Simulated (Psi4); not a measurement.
# C3H6 (propene) at wB97X-V/cc-pVDZ

What is the vertical singlet–triplet gap of C3H6 (propene) at wB97X-V/cc-pVDZ? 

Program for the calculation: Psi4 1.11.

2 further runs of the same task are left out: 2 set aside as unsound or not needed. Runs told in other sessions of the task aren't counted.

**The experiment to reproduce.**

From NIST CCCBDB, for the gas: dipole moment 0.36 D.

The results are compared with them further down.

### 1 The molecule

C3H6: 9 atoms, total charge 0, spin state singlet. As SMILES, `C=CC`. The coordinates come from a PBE0-D4/def2-TZVP relaxation.

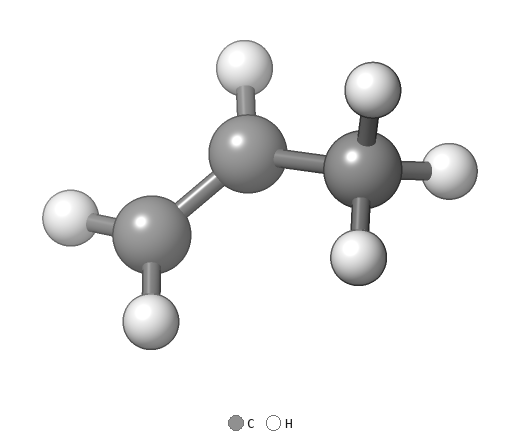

The structure, seen from a chosen angle (carbon grey, hydrogen white).

### 2 The energy at wB97X-V/cc-pVDZ

The input, c3h6.in:

```
memory 1.6 GB

molecule mol {
  0 1
  C
  C 1 1.325456
  C 2 1.489709 1 125.10552
  H 1 1.08593 2 121.40526 3 0.01461
  H 1 1.08373 4 116.99948 2 -179.99505
  H 2 1.08849 1 118.71729 5 0.01561
  H 3 1.094585 2 111.01457 6 -59.19719
  H 3 1.09466 7 106.56977 2 -120.99905
  H 3 1.091697 7 108.30056 8 -116.32554
  units angstrom
  symmetry c1
  no_reorient
  no_com
}

set globals {
  puream true
  e_convergence 1e-09
  d_convergence 1e-08
  scf_type pk
  dft_radial_points 99
  dft_spherical_points 590
}

energy_value, wavefunction = energy("wb97x-v/cc-pVDZ", return_wfn=True)
```

Run with:

```sh
$ psi4 -n 1 c3h6.in c3h6.out
```

c3h6.out:

```text
[...]
  Running in c1 symmetry.
[...]
  Nuclear repulsion =   70.998131704016544
[...]
  Multiplicity = 1
[...]
  Nalpha       = 12
  Nbeta        = 12
[...]
    Number of basis functions: 72
[...]
   @RKS iter   1:  -117.73626208354503   -5.57283e-01   6.66385e-03 DIIS/ADIIS
[...]
   @RKS iter  11:  -117.87106235800043   -4.27747e-12   5.37035e-09 DIIS
[...]
    Orbital Energies [Eh]
    ---------------------
    Doubly Occupied:
       1A    -10.283169     2A    -10.277169     3A    -10.269557
       4A     -0.920398     5A     -0.812093     6A     -0.670057
       7A     -0.577348     8A     -0.526336     9A     -0.519564
      10A     -0.472188    11A     -0.443837    12A     -0.353314
[...]
  @RKS Final Energy:  -117.87106235800043
   => Energetics <=
    Nuclear Repulsion Energy =             70.9981317040165436
    One-Electron Energy =                -297.2692693950937155
    Two-Electron Energy =                 120.8034331442948854
    DFT Exchange-Correlation Energy =     -12.4987049768798304
    Empirical Dispersion Energy =           0.0000000000000000
    VV10 Nonlocal Energy =                  0.0953471656616983
    Total Energy =                       -117.8710623580004295
[...]
 Multipole Moments:
 ------------------------------------------------------------------------------------
     Multipole            Electronic (a.u.)      Nuclear  (a.u.)        Total (a.u.)
 ------------------------------------------------------------------------------------
 L = 1.  Multiply by 2.5417464519 to convert [e a0] to [Debye]
 Dipole X            :          0.0002120           -0.0002276           -0.0000156
 Dipole Y            :          0.9299684           -0.9783208           -0.0483524
 Dipole Z            :         -0.6162469            0.7647536            0.1485067
 Magnitude           :                                                    0.1561800
[...]
```

Wall time 3.9 min (1 thread of Intel Xeon Platinum 8259CL at 2.50GHz (Skylake/Cascade Lake), shared host); peak memory 0.84 GiB.

### 3 The triplet

The input, job.py:

```python
import psi4

psi4.set_memory('1600 MB')
psi4.set_num_threads(1)
psi4.core.set_output_file('run.log', False)

molecule = psi4.geometry("""
0 3
C     -2.13425669     1.04709725    -1.09641910
C      0.29782084     0.50323407    -0.84546347
C      1.40765699    -1.02725512     1.24041623
H     -3.52396128     0.38304749     0.25964837
H     -2.82608542     2.17280710    -2.66111233
H      1.61949529     1.21225931    -2.25312046
H      2.38407848    -2.69342665     0.49945461
H      2.81644782     0.06311685     2.29185984
H     -0.04138500    -1.66125824     2.56492527
units au
symmetry c1
""")

psi4.set_options({
    'reference': 'uks',
    'puream': True,
    'e_convergence': 1e-09,
    'd_convergence': 1e-08,
    'scf_type': 'pk',
    'dft_radial_points': 99,
    'dft_spherical_points': 590,
    'maxiter': 100,
})

e, wfn = psi4.energy('wb97x-v/cc-pVDZ', molecule=molecule, return_wfn=True)
print(f'total energy {e:.8f} hartree = {e * 27.211386:.5f} eV')
```

Run with:

```sh
$ python job.py
```

run.log:

```text
[...]
  Running in c1 symmetry.
[...]
  Nuclear repulsion =   70.998120808223661
[...]
  Multiplicity = 3
[...]
  Nalpha       = 13
  Nbeta        = 11
[...]
    Number of basis functions: 72
[...]
   @UKS iter   1:  -117.54905857611799   -3.70081e-01   6.69084e-03 ADIIS/DIIS
[...]
   @UKS iter  13:  -117.70007359969313   -1.46372e-12   3.92705e-09 DIIS
[...]
   @S^2 Observed:                2.005736628E+00
[...]
    Orbital Energies [Eh]
    ---------------------
    Alpha Occupied:
       1A    -10.277412     2A    -10.274677     3A    -10.269507
       4A     -0.944864     5A     -0.825103     6A     -0.682706
       7A     -0.587316     8A     -0.534152     9A     -0.532560
      10A     -0.478879    11A     -0.445238    12A     -0.421061
      13A     -0.183479
    Alpha Virtual:
      14A      0.160662    15A      0.183982    16A      0.197545
      17A      0.228732    18A      0.237711    19A      0.250329
      20A      0.344941    21A      0.448876    22A      0.502309
      23A      0.528575    24A      0.530129    25A      0.594002
[...]
  @UKS Final Energy:  -117.70007359969313
   => Energetics <=
    Nuclear Repulsion Energy =             70.9981208082236606
    One-Electron Energy =                -297.0356478222365695
    Two-Electron Energy =                 120.7748277961665480
    DFT Exchange-Correlation Energy =     -12.5328297982454089
    Empirical Dispersion Energy =           0.0000000000000000
    VV10 Nonlocal Energy =                  0.0954554163986413
    Total Energy =                       -117.7000735996931269
  UHF NO Occupations:
  HONO-2 :   11  A 1.9988686
  HONO-1 :   12  A 1.0000000
[...]
 Multipole Moments:
 ------------------------------------------------------------------------------------
     Multipole            Electronic (a.u.)      Nuclear  (a.u.)        Total (a.u.)
 ------------------------------------------------------------------------------------
 L = 1.  Multiply by 2.5417464519 to convert [e a0] to [Debye]
 Dipole X            :         -0.4520067            0.5462822            0.0942755
 Dipole Y            :          0.6179525           -0.6666795           -0.0487270
 Dipole Z            :         -0.8416488            0.8939091            0.0522603
 Magnitude           :                                                    0.1182934
[...]
```

The script printed:

```text
total energy -117.70007360 hartree = -3202.78213 eV
```

Wall time 4.7 min (1 thread of Intel Xeon Platinum 8259CL at 2.50GHz (Skylake/Cascade Lake), shared host); peak memory 0.84 GiB.

### 4 Results

At wB97X-V/cc-pVDZ:

| quantity | value |
| --- | --- |
| singlet: total energy | -117.87106 Eh |
| singlet: dipole moment | 0.40 D |
| singlet: HOMO energy | -9.61 eV |
| singlet: LUMO energy | 3.13 eV |
| singlet: HOMO–LUMO gap | 12.74 eV |
| triplet: total energy | -117.70007 Eh |
| triplet: dipole moment | 0.30 D |
| triplet: HOMO energy (highest over α and β) | -4.99 eV |
| triplet: LUMO energy (lowest over α and β) | -1.50 eV |
| triplet: ⟨S²⟩ | 2.006 |
| vertical energy of the triplet above the singlet | 4.653 eV |

**Reading.** At this shape the triplet lies 4.65 eV (107 kcal/mol) above the singlet. At wB97X-V/cc-pVDZ: The measured dipole moment is 0.36 D (NIST CCCBDB); the computed value is 0.04 D (10 %) too high.
